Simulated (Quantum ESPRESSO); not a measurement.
# RbCl (Fm-3m): thermal conductivity from displaced supercells

How well does the lattice of RbCl conduct heat, and how do the transport settings change the answer?

Measurements to reproduce:
- thermal conductivity 2.8 W/m/K near room temperature (given in “Combining the AFLOW GIBBS and Elastic Libraries to efficiently and robustly screen thermo-mechanical properties of solids”, 2017, arXiv:1611.05714)

Calculated with Quantum ESPRESSO 7.5; DFT LDA, scalar-relativistic, plane waves, GBRV ultrasoft pseudopotentials.

The database entry behind the starting cell differs from later determinations by our own check (about 0.5 % short), so it need not match the best structure at ambient conditions.

### 1. Starting point

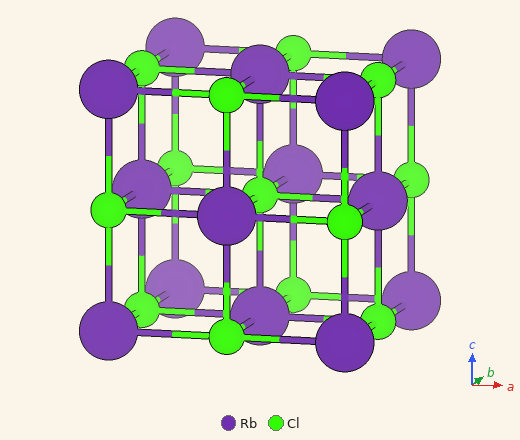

Start, viewed slightly off an axis; rubidium purple, chlorine green. This picture shows the conventional cell, with its axes. Some periodic images of atoms are drawn too.

### 2. A first coarse run

A cheap single point shows whether the cell is a metal or an insulator and how far it is from rest; that sets the k-mesh and the occupations of what follows.

The input, probe.in:

```
 &control
    calculation='scf',
    prefix='x',
    outdir='./tmp',
    pseudo_dir='./pseudo',
    tprnfor=.true.,
    tstress=.true.,
    verbosity='high',
 /
 &system
    ibrav=0,
    nat=2,
    ntyp=2,
    ecutwfc=40.0,
    ecutrho=240.0,
    occupations='smearing',
    smearing='gaussian',
    degauss=0.01,
 /
 &electrons
    conv_thr=1.0d-07,
    mixing_beta=0.7,
    electron_maxstep=100,
 /
ATOMIC_SPECIES
 Rb     85.4678  Rb.upf
 Cl     35.4500  Cl.upf
CELL_PARAMETERS angstrom
     0.000000000    3.274000000    3.274000000
     3.274000000    0.000000000    3.274000000
     3.274000000    3.274000000    0.000000000
ATOMIC_POSITIONS crystal
 Rb     0.000000000   0.000000000   0.000000000
 Cl     0.500000000   0.500000000   0.500000000
K_POINTS automatic
 6 6 6 0 0 0
```

On the command line:

```sh
$ OMP_NUM_THREADS=1 mpirun -n 8 pw.x -nk 8 -in probe.in > probe.out
```

What it wrote:

```text
Program PWSCF v.7.5

     This program is part of the open-source Quantum ESPRESSO suite
     for quantum simulation of materials; please cite
         "P. Giannozzi et al., J. Phys.:Condens. Matter 21 395502 (2009);
         "P. Giannozzi et al., J. Phys.:Condens. Matter 29 465901 (2017);
         "P. Giannozzi et al., J. Chem. Phys. 152 154105 (2020);
     in publications or presentations arising from this work. More details at

     Message from routine setup:
     using ibrav=0 with symmetry is DISCOURAGED, use correct ibrav instead

     G-vector sticks info
     --------------------
     sticks:   dense  smooth     PW     G-vecs:    dense   smooth      PW
     Sum        1261     847    253                29627    16361    2733

     Using Slab Decomposition

     bravais-lattice index     =            0
     lattice parameter (alat)  =       8.7497  a.u.
     unit-cell volume          =     473.6555 (a.u.)^3
     number of atoms/cell      =            2
     number of atomic types    =            2
     number of electrons       =        16.00
     number of Kohn-Sham states=           12
     kinetic-energy cutoff     =      40.0000  Ry
     charge density cutoff     =     240.0000  Ry
     scf convergence threshold =      1.0E-07
     mixing beta               =       0.7000
     number of iterations used =            8  plain     mixing
     Exchange-correlation=  SLA  PZ   NOGX NOGC
                           (   1   1   0   0   0   0   0)

     celldm(1)=   8.749687  celldm(2)=   0.000000  celldm(3)=   0.000000
     celldm(4)=   0.000000  celldm(5)=   0.000000  celldm(6)=   0.000000

     crystal axes: (cart. coord. in units of alat)
               a(1) = (   0.000000   0.707107   0.707107 )
               a(2) = (   0.707107   0.000000   0.707107 )
               a(3) = (   0.707107   0.707107   0.000000 )

     reciprocal axes: (cart. coord. in units 2 pi/alat)
               b(1) = ( -0.707107  0.707107  0.707107 )
               b(2) = (  0.707107 -0.707107  0.707107 )
               b(3) = (  0.707107  0.707107 -0.707107 )

     PseudoPot. # 1 for Rb read from file:
     ./pseudo/Rb.upf
     Pseudo is Ultrasoft + core correction, Zval =  9.0
     Using radial grid of  881 points,  6 beta functions with:
                l(1) =   0
                l(2) =   0
                l(3) =   1
                l(4) =   1
                l(5) =   2
                l(6) =   2
     Q(r) pseudized with  8 coefficients,  rinner =    1.900   1.900   1.900
                                                       1.900   1.900

     PseudoPot. # 2 for Cl read from file:
     ./pseudo/Cl.upf
     Pseudo is Ultrasoft + core correction, Zval =  7.0
     Using radial grid of  909 points,  6 beta functions with:
                l(1) =   0
                l(2) =   0
                l(3) =   1
                l(4) =   1
                l(5) =   2
                l(6) =   2
     Q(r) pseudized with  8 coefficients,  rinner =    1.300   1.300   1.300
                                                       1.300   1.300

     atomic species   valence    mass     pseudopotential
     Rb                9.00    85.46780     Rb( 1.00)
     Cl                7.00    35.45000     Cl( 1.00)

     48 Sym. Ops., with inversion, found

                                    s                        frac. trans.

      isym =  1     identity

 cryst.   s( 1) = (     1          0          0      )
                  (     0          1          0      )
                  (     0          0          1      )

 cart.    s( 1) = (  1.0000000 -0.0000000  0.0000000 )
                  ( -0.0000000  1.0000000  0.0000000 )
                  ( -0.0000000  0.0000000  1.0000000 )

      isym =  2     180 deg rotation - cart. axis [0,0,1]

 cryst.   s( 2) = (     0          1         -1      )
                  (     1          0         -1      )
                  (     0          0         -1      )

 cart.    s( 2) = ( -1.0000000  0.0000000  0.0000000 )
                  (  0.0000000 -1.0000000  0.0000000 )
                  (  0.0000000 -0.0000000  1.0000000 )

      isym =  3     180 deg rotation - cart. axis [0,1,0]

 cryst.   s( 3) = (     0         -1          1      )
                  (     0         -1          0      )
                  (     1         -1          0      )

 cart.    s( 3) = ( -1.0000000 -0.0000000 -0.0000000 )
                  (  0.0000000  1.0000000 -0.0000000 )
                  (  0.0000000  0.0000000 -1.0000000 )

      isym =  4     180 deg rotation - cart. axis [1,0,0]

 cryst.   s( 4) = (    -1          0          0      )
                  (    -1          0          1      )
                  (    -1          1          0      )

 cart.    s( 4) = (  1.0000000  0.0000000 -0.0000000 )
                  ( -0.0000000 -1.0000000 -0.0000000 )
                  ( -0.0000000 -0.0000000 -1.0000000 )

      isym =  5     180 deg rotation - cart. axis [1,1,0]

 cryst.   s( 5) = (    -1          0          1      )
[...]
cart.    s( 5) = ( -0.0000000  1.0000000 -0.0000000 )
[...]
isym =  6     180 deg rotation - cart. axis [1,-1,0]

 cryst.   s( 6) = (     0         -1          0      )
[...]
cart.    s( 6) = (  0.0000000 -1.0000000 -0.0000000 )
[...]
isym =  7      90 deg rotation - cart. axis [0,0,-1]

 cryst.   s( 7) = (     0          1          0      )
[...]
cart.    s( 7) = (  0.0000000  1.0000000  0.0000000 )
[...]
isym =  8      90 deg rotation - cart. axis [0,0,1]

 cryst.   s( 8) = (     1          0         -1      )
[...]
cart.    s( 8) = ( -0.0000000 -1.0000000  0.0000000 )
[...]
isym =  9     180 deg rotation - cart. axis [1,0,1]

 cryst.   s( 9) = (    -1          1          0      )
[...]
cart.    s( 9) = (  0.0000000  0.0000000  1.0000000 )
[...]
isym = 10     180 deg rotation - cart. axis [-1,0,1]

 cryst.   s(10) = (     0          0         -1      )
[...]
cart.    s(10) = ( -0.0000000  0.0000000 -1.0000000 )
[...]
isym = 11      90 deg rotation - cart. axis [0,1,0]

 cryst.   s(11) = (     0          0          1      )
[...]
cart.    s(11) = ( -0.0000000 -0.0000000  1.0000000 )
[...]
isym = 12      90 deg rotation - cart. axis [0,-1,0]

 cryst.   s(12) = (     1         -1          0      )
[...]
1.0000   1.0000   1.0000   1.0000   1.0000   1.0000   1.0000   1.0000
     0.0000   0.0000   0.0000   0.0000

          k = 0.2357 0.0000-0.0000 (  2017 PWs)   bands (ev):

   -22.9205 -11.0598  -7.0029  -7.0029  -6.9498   0.4710   0.8493   0.8493
     6.2451   7.9169   9.3344   9.3344

     occupation numbers
     1.0000   1.0000   1.0000   1.0000   1.0000   1.0000   1.0000   1.0000
     0.0000   0.0000   0.0000   0.0000

          k = 0.3536 0.1179-0.1179 (  2020 PWs)   bands (ev):

   -22.9130 -11.0713  -7.0210  -7.0182  -6.9838   0.2521   0.6892   0.7414
     7.2563   7.7426  10.0922  10.2990

     occupation numbers
     1.0000   1.0000   1.0000   1.0000   1.0000   1.0000   1.0000   1.0000
     0.0000   0.0000   0.0000   0.0000

          k =-0.2357-0.4714 0.4714 (  2018 PWs)   bands (ev):

   -22.9070 -11.0855  -7.0538  -7.0141  -6.9902   0.1194   0.5475   0.5871
     8.0925   8.4509  10.5881  11.0925

     occupation numbers
     1.0000   1.0000   1.0000   1.0000   1.0000   1.0000   1.0000   1.0000
     0.0000   0.0000   0.0000   0.0000

          k =-0.1179-0.3536 0.3536 (  2020 PWs)   bands (ev):

   -22.9085 -11.0885  -7.0745  -6.9891  -6.9605   0.0997   0.5357   0.6454
     8.0233   8.3977  10.2345  10.4298

     occupation numbers
     1.0000   1.0000   1.0000   1.0000   1.0000   1.0000   1.0000   1.0000
     0.0000   0.0000   0.0000   0.0000

          k = 0.0000-0.2357 0.2357 (  2023 PWs)   bands (ev):

[...]
occupation numbers
[...]
k = 0.4714 0.0000-0.0000 (  2044 PWs)   bands (ev):

[...]
occupation numbers
[...]
k =-0.1179-0.5893 0.5893 (  2028 PWs)   bands (ev):

[...]
occupation numbers
[...]
k =-0.0000-0.4714 0.4714 (  2015 PWs)   bands (ev):

[...]
occupation numbers
[...]
k =-0.7071 0.0000 0.0000 (  2044 PWs)   bands (ev):

   -22.9032 -10.9916  -7.2699  -7.0896  -7.0896   0.5525   0.7862   0.7862
     6.7315   8.6552  10.2473  10.8068

     occupation numbers
     1.0000   1.0000   1.0000   1.0000   1.0000   1.0000   1.0000   1.0000
     0.0000   0.0000   0.0000   0.0000

          k =-0.2357-0.4714 0.7071 (  2026 PWs)   bands (ev):

   -22.9072 -11.0580  -7.1020  -7.0741  -6.9807   0.2623   0.5840   0.7221
     7.7121   8.0959  10.3012  10.9372

     occupation numbers
     1.0000   1.0000   1.0000   1.0000   1.0000   1.0000   1.0000   1.0000
     0.0000   0.0000   0.0000   0.0000

          k =-0.1179-0.3536 0.5893 (  2030 PWs)   bands (ev):

   -22.9043 -11.0508  -7.1339  -7.1259  -6.9640   0.2947   0.6008   0.6087
     8.2583   8.3409  10.2278  10.2405

     occupation numbers
     1.0000   1.0000   1.0000   1.0000   1.0000   1.0000   1.0000   1.0000
     0.0000   0.0000   0.0000   0.0000

          k =-0.7071 0.2357 0.0000 (  2030 PWs)   bands (ev):

   -22.9030 -11.0193  -7.2252  -7.1351  -6.9937   0.4984   0.5883   0.7018
     7.4506   9.1301   9.4264  10.5284

     occupation numbers
     1.0000   1.0000   1.0000   1.0000   1.0000   1.0000   1.0000   1.0000
     0.0000   0.0000   0.0000   0.0000

     the Fermi energy is     3.2680 ev

!    total energy              =     -86.83840492 Ry
     estimated scf accuracy    <       0.00000005 Ry
     smearing contrib. (-TS)   =      -0.00000000 Ry
     internal energy E=F+TS    =     -86.83840492 Ry

     The total energy is F=E-TS. E is the sum of the following terms:
     one-electron contribution =     -20.54972715 Ry
     hartree contribution      =      15.46844228 Ry
     xc contribution           =     -22.49230999 Ry
     ewald contribution        =     -59.26481005 Ry

     convergence has been achieved in   6 iterations

     negative rho (up, down):  7.911E-02 0.000E+00

     Forces acting on atoms (cartesian axes, Ry/au):

     atom    1 type  1   force =    -0.00000000    0.00000000   -0.00000000
     atom    2 type  2   force =    -0.00000000   -0.00000000    0.00000000
     The non-local contrib.  to forces
     atom    1 type  1   force =     0.00000000    0.00000000    0.00000000
     atom    2 type  2   force =     0.00000000   -0.00000000   -0.00000000
     The ionic contribution  to forces
     atom    1 type  1   force =    -0.00000000   -0.00000000   -0.00000000
     atom    2 type  2   force =    -0.00000000    0.00000000   -0.00000000
     The local contribution  to forces
     atom    1 type  1   force =     0.00000000   -0.00000000    0.00000000
     atom    2 type  2   force =     0.00000000    0.00000000    0.00000000
     The core correction contribution to forces
     atom    1 type  1   force =     0.00000000    0.00000000   -0.00000000
     atom    2 type  2   force =     0.00000000   -0.00000000    0.00000000
     The Hubbard contrib.    to forces
     atom    1 type  1   force =     0.00000000    0.00000000    0.00000000
     atom    2 type  2   force =     0.00000000    0.00000000    0.00000000
     The SCF correction term to forces
     atom    1 type  1   force =     0.00000000   -0.00000000   -0.00000000
     atom    2 type  2   force =    -0.00000000   -0.00000000   -0.00000000

     Total force =     0.000000     Total SCF correction =     0.000000

     Computing stress (Cartesian axis) and pressure

     negative rho (up, down):  7.911E-02 0.000E+00
          total   stress  (Ry/bohr**3)                   (kbar)     P=      -14.21
  -0.00009662  -0.00000000  -0.00000000          -14.21       -0.00       -0.00
  -0.00000000  -0.00009662  -0.00000000           -0.00      -14.21       -0.00
  -0.00000000  -0.00000000  -0.00009662           -0.00       -0.00      -14.21

     kinetic stress (kbar)   5791.48      0.00      0.00
                                0.00   5791.48      0.00
                                0.00      0.00   5791.48

     local   stress (kbar)  -4506.96      0.00      0.00
                                0.00  -4506.96      0.00
                                0.00      0.00  -4506.96

     nonloc. stress (kbar)   4965.56      0.00      0.00
                                0.00   4965.56      0.00
                                0.00      0.00   4965.56

     hartree stress (kbar)   1601.37      0.00     -0.00
                                0.00   1601.37      0.00
                               -0.00      0.00   1601.37

     exc-cor stress (kbar)   1317.64      0.00      0.00
                                0.00   1317.64      0.00
                                0.00      0.00   1317.64

     corecor stress (kbar)  -3047.94     -0.00     -0.00
                               -0.00  -3047.94     -0.00
                               -0.00     -0.00  -3047.94

     ewald   stress (kbar)  -6135.37      0.00      0.00
                                0.00  -6135.37      0.00
                                0.00      0.00  -6135.37

     hubbard stress (kbar)      0.00      0.00      0.00
                                0.00      0.00      0.00
                                0.00      0.00      0.00

     DFT-D   stress (kbar)      0.00      0.00      0.00
[...]
XDM     stress (kbar)      0.00      0.00      0.00
[...]
dft-nl  stress (kbar)      0.00      0.00      0.00
                                0.00      0.00      0.00
                                0.00      0.00      0.00

     TS-vdW  stress (kbar)      0.00      0.00      0.00
                                0.00      0.00      0.00
                                0.00      0.00      0.00

     MDB     stress (kbar)      0.00      0.00      0.00
                                0.00      0.00      0.00
                                0.00      0.00      0.00

     3D-RISM stress (kbar)      0.00      0.00      0.00
                                0.00      0.00      0.00
                                0.00      0.00      0.00

     Writing all to output data dir ./tmp/x.save/ :
     XML data file, charge density, pseudopotentials, collected wavefunctions

   JOB DONE.
```

Elapsed: 1.9 s, on 8 MPI ranks of Arm Neoverse V2, shared host; 14 s of CPU time.

Numbers from this step:

```
volume per atom   : 35.09 Å³
pressure          : -1.421 GPa
gap on the k-mesh : 4.595 eV
```

The start is under -1.4 GPa at this level and looks like an insulator or semiconductor on this mesh.

(Continued in part 2 of 6.)

[Logs are printed without paths, hosts, clocks, repeated set-up lines and the standing remarks that a program may print on its own settings, such as how far it seeks lower states.]

[Hosts, paths, dates, database ids (printed as entryN), source tags and the programs' standing remarks are cut or masked in the printed files.]

[A step with changed settings may run another functional than the one named; its input shows which.]

[Of the runs on displaced cells, only some may be shown.]
